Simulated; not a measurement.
Structure data:

```cif
data_structure
_symmetry_space_group_name_H-M 'P 1'
_symmetry_Int_Tables_number 1
_cell_length_a 3.8417
_cell_length_b 3.8417
_cell_length_c 6.0796
_cell_angle_alpha 90.000
_cell_angle_beta 90.000
_cell_angle_gamma 120.000
_cell_volume 77.71
loop_
_atom_site_label
_atom_site_type_symbol
_atom_site_fract_x
_atom_site_fract_y
_atom_site_fract_z
_atom_site_occupancy
Ga1 Ga 0.66667 0.33333 0.50005 1
Ga2 Ga 0.33333 0.66667 0.00005 1
P1 P 0.66667 0.33333 0.87395 1
P2 P 0.33333 0.66667 0.37395 1
```

Q: Say what kind of structure these coordinates give.

A: The solid is GaP. Space group: P6_3mc (No. 186). Lattice: primitive hexagonal. Among the common structure types it is wurtzite. With Z = 2, the cell contains 2 Ga, 2 P. The polyhedra are GaP4 tetrahedra; they share corners. Ga bonds to four P in a tetrahedral arrangement at 2.27 to 2.35 Å. About every P there are four Ga in a tetrahedral arrangement at 2.27 to 2.35 Å. The bonds build a three-dimensional framework.

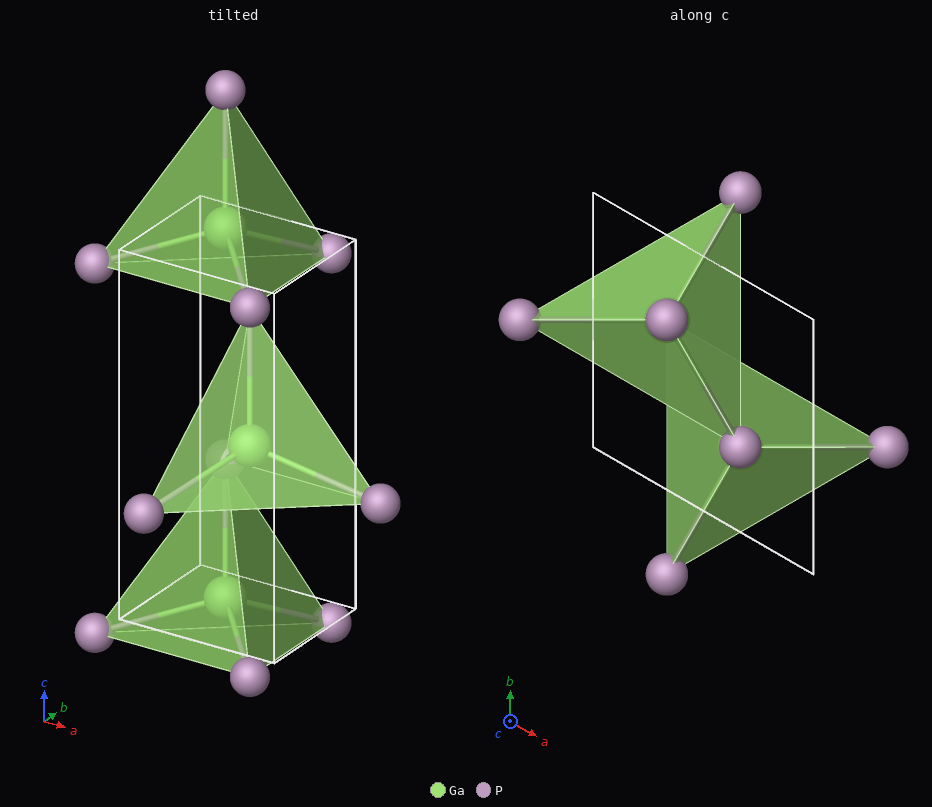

Structure drawing (polyhedral), viewed slightly off an axis and along the c axis. The conventional unit cell is outlined; an atom on or near a face, edge or corner is repeated at each equivalent position. Some neighbours outside the box are added. Colours: gallium green, phosphorus pink.

Provenance: a structure listed in the Materials Project. The cell was then strained or its atoms displaced on purpose. The program was used for an electronic-structure calculation on it.

The LDA single point behind this (4 atoms in its input) took 17 s of wall time on one thread of Intel Xeon at 2.5 GHz (Skylake/Cascade Lake), with a peak memory of 0.37 GiB. Launch command: `dft run input.yaml --threads 1 --pin off --max-ram 2560MiB --backend cpu --events-out ev --progress --plain --runs-dir out`. The host was shared, and the program was a development build.
